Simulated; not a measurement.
# AlN (F-43m): Si_Al, q = −1, part 2 of 2

One charge state (−1) of a substitutional impurity in AlN (F-43m), run in a cell of 54 host atoms with 1 Al taken out and 1 Si put in.

Plane-wave PAW DFT, r2SCAN; relaxation and single points of a defect supercell at fixed charge in a uniform background.

So far: Starting point; Relaxation, r2SCAN.

## Step 2: Relaxation, r2SCAN (continued)

Level of this step: plane-wave PAW DFT, r2SCAN; relaxation of all atoms of a defect supercell at fixed charge in a uniform background; PAW set soft_1.

The steps of the relaxation:

```csv
step,energy less that of the first step (eV),largest force component (eV/Å)
1,0.0000,2.1693
2,-1.1768,1.3715
3,-1.7841,0.7891
4,-2.0491,0.9760
5,-2.2295,0.5805
6,-2.3483,0.4727
7,-2.3732,0.6185
8,-2.4290,0.2881
9,-2.4511,0.0949
10,-2.4550,0.0840
11,-2.4558,0.0998
12,-2.4596,0.0425
13,-2.4594,0.0554
14,-2.4596,0.0426
15,-2.4594,0.0553
16,-2.4602,0.0179
```

Relaxation steps 13, 15 were tried and not accepted.

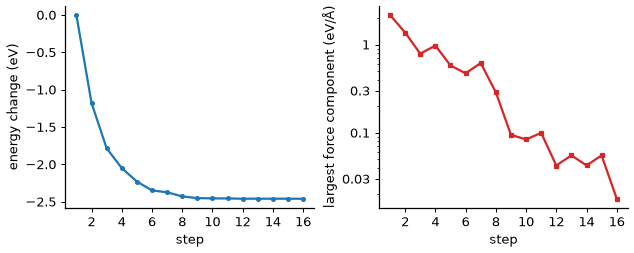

Energy and largest force along the relaxation.

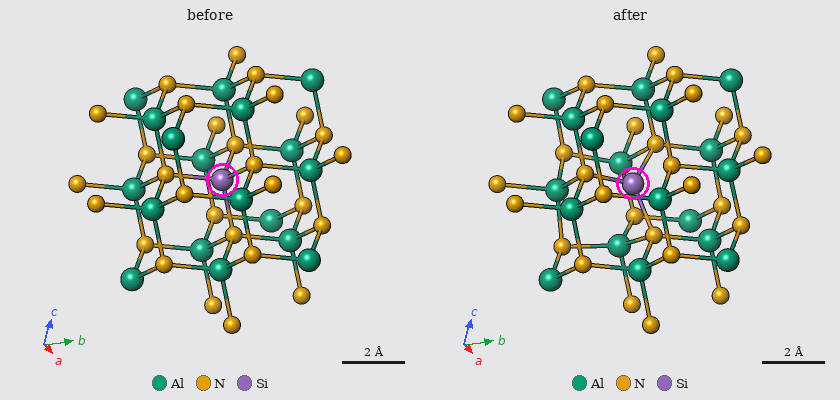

Before and after: the atoms that start within 5 Å of the centre. Si35, which moves most, is ringed if it is among them.

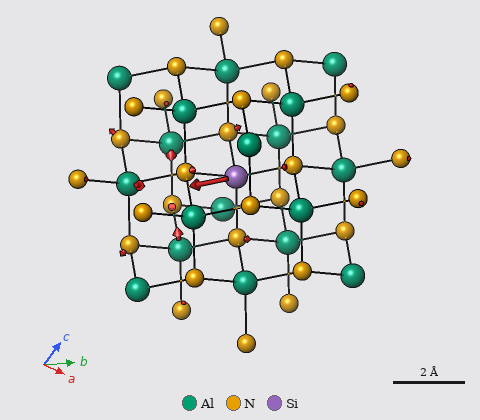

Displacements in the relaxation from the typed sites near the centre, exaggerated, the mean shift taken out; the longest in the cell stands for 0.47 Å.

The atoms that moved most (Å, from the sites as typed, ahead of the random displacement, the mean shift of all atoms taken out):

```csv
atom,dx,dy,dz,length
Si35,-0.274,-0.274,-0.273,0.474
Al33,0.081,0.081,-0.105,0.155
Al29,0.080,-0.105,0.081,0.155
Al17,-0.105,0.080,0.080,0.155
N16,0.003,-0.084,0.003,0.084
N28,-0.083,0.003,0.003,0.084
N12,0.003,0.003,-0.083,0.083
N34,0.033,0.033,0.063,0.078
```

The largest force component ends at 0.0179 eV/Å, within the tolerance of 0.02 eV/Å. The energy fell by 2.46 eV, counted from the randomly displaced start.

Neighbours of Si35 at the end:

```csv
atom,distance (Å)
N34,1.810
N30,1.810
N18,1.810
N36,2.299
Al33,2.594
Al29,2.595
Al17,2.595
Al21,3.139
Al51,3.139
Al5,3.139
Al47,3.139
Al25,3.139
Al13,3.140
```

## Step 3: Single point on the relaxed structure

Defect states can disperse in a cell of this size, so the energy is taken again at a 2×2×2 shifted mesh, on the relaxed structure. This run also reports how far each state near the gap is spread.

The sampling is now a 2×2×2 shifted mesh.

Contents of qm1.point/input.yaml:

```yaml
crystal:
  checkpoint: "../qm1.relax.run"
  host: checkpoint
total_charge: -1
basis:
  ecutwfc: 500
  xc_grid: 2
hamiltonian:
  xc: r2scan
  pseudopotentials: { kind: paw, paw: { folder: soft_1 } }
kpoints:
  mp_grid: { grid: [2, 2, 2], shift: [0.5, 0.5, 0.5] }
scf:
  occupations: { method: fermi_dirac, width: 0.01 }
  max_iter: 100
output:
  forces: true
  eigenvalues: true
  charged_corrections:
    epsilon: 4.64
    static_epsilon: 8.51
    defect_position: [0.333333, 0.666667, 0.666667]
  eigenstates: { localisation: true }
  populations: true
  band_densities: [{ bands: [v1, v1] }, { bands: [c1, c1] }]
  write_density: true
  write_potential: true
  volumetric_format: npy
checkpoint:
  read: "../qm1.relax.run"
  write: "../qm1.point.run"
  compress: false
  write_wavefunctions: false
  write_every: 100000
```

Started as:

```
$ dft run input.yaml --threads 4 --pin off --max-ram 7536MiB --backend cpu --events-out ev --progress --plain --runs-dir out
```

Numbers of over 12 decimals in the logs are rounded to 6 here.

Log:

```text
[...]
crystal.checkpoint: the structure is that of <dir>, a `relax` run, at its step 16: its result, under r2scan at a charge of -1 e; 54 atoms read, 0 with a starting moment; crystal.structure_sha256 for this input is
[...]
Crystal: 54 atoms, lattice volume = 563.102 Å³
Basis set: ecut = 500 eV, 14331 PW (Γ), exchange–correlation on 144×144×144 points (8 copies of the dense FFT grid, shifted against one another)
Bands: 163, of which v1, the nominal top of the filled ones, is band 109 counted from 1 (108 counted from 0)
Symmetry: 1 space group operations
[...]
k-points: 4 of 8 (time reversal used)
[...]
Stability of the state it starts from, as read at its close in the unpolarized treatment: not read negative (Ritz values of 1 − χ₀K, real part plus size of imaginary part, from 1.1 to 1.9, by its mixing steps under no symmetry)
[...]
SCF iter   7: F=-25152.459063 eV  HF=-25152.459063 eV  |F-HF|=5.42e-10  |Δ(HF+E_count)|=   8.13e-8  Δρ=2.67e-6  dr2=2.81e-8  dr2_τ=3.16e-9  ethr=4.59e-11  ⟨swp⟩=12.5  Hψ=4800  notcnv=0
SCF 1 converged in 7 iterations: F = -25152.459063 eV  dr2 = 2.81e-8
[...]
SCF converged after 7 iterations
Free energy (F): -25152.459063 eV
[...]
Internal energy: -25152.459063 eV  (E = F + TS)
E sigma→0 (E₀):  -25152.459063 eV
Fermi energy:    10.615152 eV
[...]
--- Forces (eV/Å), atoms counted from 1 ---
  atom   1  Al     0.04910128     0.03199079     0.03580337
  atom   2  N     -0.01366765    -0.00798778    -0.01074775
  [... 14 atoms left out ...]
  atom  17  Al     0.16006744    -0.15109413    -0.15055554
  atom  18  N     -0.13991020     0.03893446     0.03963516
  [... 4 atoms left out ...]
  atom  23  Al     0.03018815     0.07704094     0.02798462
  [... 5 atoms left out ...]
  atom  29  Al    -0.14998081     0.15934463    -0.15387025
  atom  30  N      0.03636329    -0.13405985     0.03806462
  atom  31  Al     0.02715947     0.02860499     0.07268467
  [... 1 atom left out ...]
  atom  33  Al    -0.15753924    -0.15690152     0.15642953
  atom  34  N      0.03928676     0.03885582    -0.13376555
  atom  35  Si     0.20424007     0.19779198     0.18646608
  atom  36  N     -0.00590298    -0.01195102    -0.00373811
  [... 18 atoms left out ...]
  max |Σ_I F_I| component: 1.44e-2 eV/Å
--- Charged-cell corrections in eV (Makov–Payne, q = -1.000 e, ε = 4.640 of the electrons, 8.510 with the ions) ---
[...]
E_corr1          = +0.542727  (monopole, q²α_M/2εL)
  F Makov-Payne    = n/a  (the rows are of the electrons' constant alone; dft place-levels tells what screens the charge)
[...]
--- Band table (eV) ---
[...]
[... further k-points left out ...]
--- Löwdin populations: 54 sites ---
  site symbol       q [e]
     0     Al      1.8976
     1      N      6.0589
  [... 14 atoms left out ...]
    16     Al      1.9880
    17      N      6.0018
  [... 4 atoms left out ...]
    22     Al      1.9219
  [... 5 atoms left out ...]
    28     Al      1.9880
    29      N      6.0018
    30     Al      1.9218
  [... 1 atom left out ...]
    32     Al      1.9884
    33      N      6.0019
    34     Si      2.9628
    35      N      6.0152
  [... 18 atoms left out ...]
  spilling = 0.008853 (of n_electrons = 218.000000)
--- Band densities, each state counted as filled ---
  window                                       electrons  max residual (eV)  cut levels
  bands: [v1, v1]                               2.000000             1.4e-9           0
  bands: [c1, c1]                               2.000000             7.1e-5           0
```

Elapsed: 52 s, on 4 threads of Arm Neoverse V1, shared host; peak memory 2.5 GiB.

Under r2SCAN at a 2×2×2 shifted mesh the largest force component on this structure is 0.20 eV/Å, so it isn't at rest in these settings.

States next to the filling edge at the first k-point, on the run's own zero (eigenstates.tsv). The participation number counts the atoms that a state is spread over, of 54; bands count from 0.

```csv
spin,band,energy (eV),occupation,participation,largest share on,share
both,103,6.504,2.00,19.0,N36,0.16
both,104,6.504,2.00,18.9,N36,0.16
both,105,6.656,2.00,5.8,N36,0.38
both,106,6.800,2.00,14.7,N24,0.15
both,107,6.801,2.00,14.7,N32,0.15
both,108,9.869,2.00,11.0,Si35,0.23
both,109,11.865,0.00,48.5,Al9,0.03
both,110,11.882,0.00,50.0,Al25,0.03
both,111,11.882,0.00,50.0,Al21,0.03
both,112,12.233,0.00,49.7,Al37,0.03
both,113,12.631,0.00,48.9,Al13,0.03
```

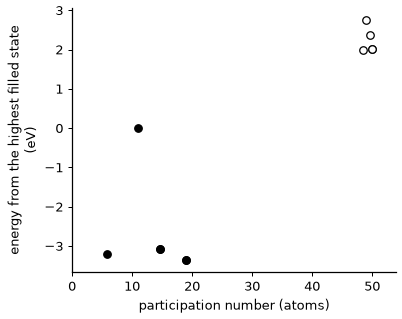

States next to the filling edge at the first k-point: energy against spread. Filled marks are occupied, open marks empty.

Under r2SCAN at the first k-point of a 2×2×2 shifted mesh, the highest filled state is spread over 11 of 54 atoms, and the lowest empty one, 2.00 eV above it, is spread over 48 of 54 atoms.

Valence electrons by atom (Löwdin), nearest atoms first, with the excess over far atoms of the same element, which can also hold differences between inequivalent host sites (the log counts sites from 0):

```csv
atom,distance from the centre (Å),electrons,excess
Si35,0.47,2.963,-
N36,1.83,6.015,-0.039
N18,1.89,6.002,-0.053
N34,1.89,6.002,-0.052
N30,1.90,6.002,-0.053
Al17,2.98,1.988,0.084
Al33,2.98,1.988,0.085
Al29,2.98,1.988,0.084
```

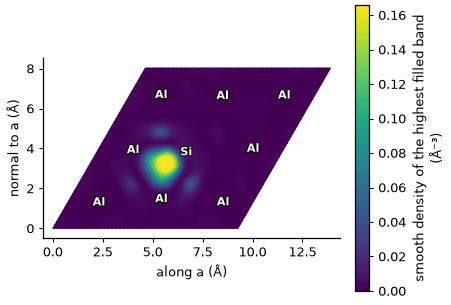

Smooth density of the highest filled band in the ac plane at fractional y = 0.667, through the centre, with atoms of Al and Si within 0.45 Å of it.

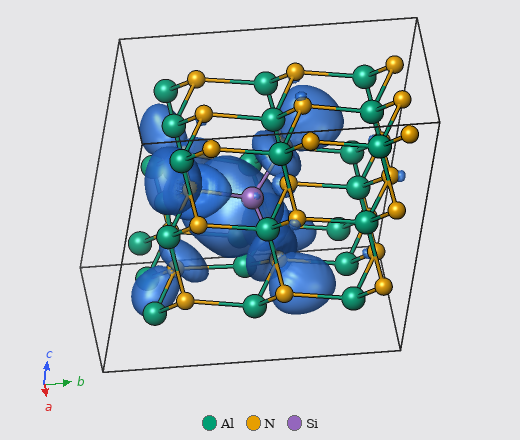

Surface of smooth density of the highest filled band = 0.011 Å⁻³, which holds about 70 % of the integral of its size.

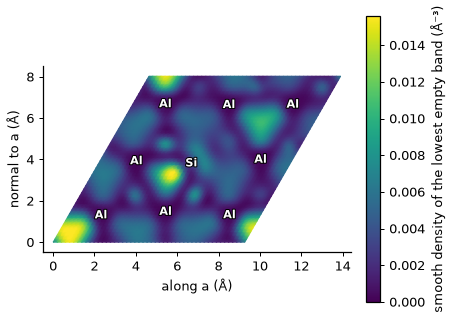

Smooth density of the lowest empty band in the ac plane at fractional y = 0.667, through the centre, with atoms of Al and Si within 0.45 Å of it.

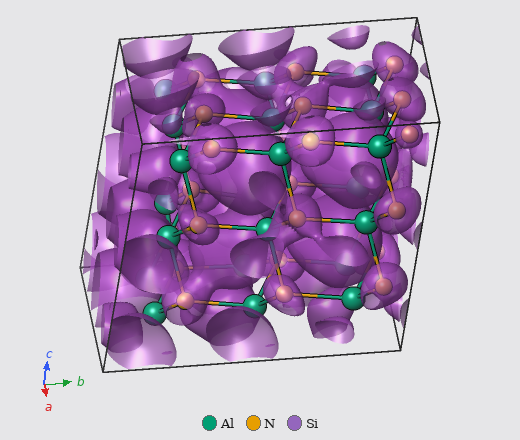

Surface of smooth density of the lowest empty band = 0.0036 Å⁻³, which holds about 70 % of the integral of its size.

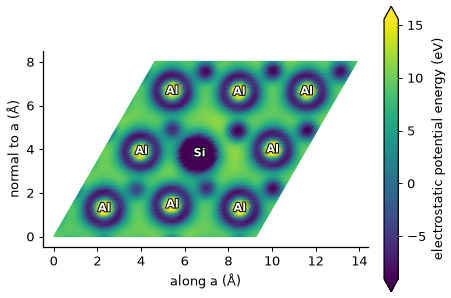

Electrostatic potential energy in the ac plane at fractional y = 0.667, through the centre, with atoms of Al and Si within 0.45 Å of it. With pseudopotentials it is smooth inside the atoms' cores, unlike the true potential.

## Step 4: Summary of results

| Quantity | Value |
| --- | --- |
| charge | −1 |
| total moment | none, the run has no spin polarisation |
| energy gained in the first finished relaxation of this state as set up | 2.46 eV, from the randomly displaced start |
| largest displacement from the ideal sites | 0.47 Å |
| neighbours of Si35 | N 1.81, N 1.81, N 1.81, N 2.30, Al 2.59, Al 2.59, Al 2.59 Å |
| move of Si35 off its site | 0.47 Å |
| highest filled state at the first k-point | spread over 11 of 54 atoms |
| lowest empty state at the first k-point | 2.00 eV above it, spread over 48 of 54 atoms |

At charge −1 the cell relaxes by 2.46 eV from its start (a figure that depends in part on that start) in its first finished relaxation; after the last one (r2SCAN) atoms stand up to 0.47 Å from the ideal sites; at the first k-point the highest filled state is spread over 11 of 54 atoms and the lowest empty one lies 2.00 eV above it. place-levels (r2SCAN) holds charge −1 at 0 μB, and puts (0/−1) at 4.71 eV above the valence top, with a gap of 3.92 eV. The energy fell by 2.460 eV from the randomly displaced start; against the sites as typed, Si35 ends farthest off, by 0.47 Å, once the mean shift is taken out. Against a neutral run at the same places, place-levels reads the difference in charge as narrow (1.24 Å where it is widest against the cell, wide from 1.31 Å); the carrier so read can be that of either run. Keep in mind: r2SCAN makes the gap too small and tends to spread out bound carriers; force components of up to 0.20 eV/Å remain in a run at the final settings.

[Logs are printed without paths, hosts, clocks, repeated set-up lines and the standing remarks that a program may print on its own settings, such as how far it seeks lower states.]

[Hosts, paths, dates, database ids (printed as entryN), source tags and the programs' standing remarks are cut or masked in the printed files.]

[A defect's name tells the site on which it was built; relaxed atoms can leave that site.]

[For some hosts the program warned that the k-mesh of the response run may be too coarse for force constants and the static dielectric constant; such warnings are not shown here.]
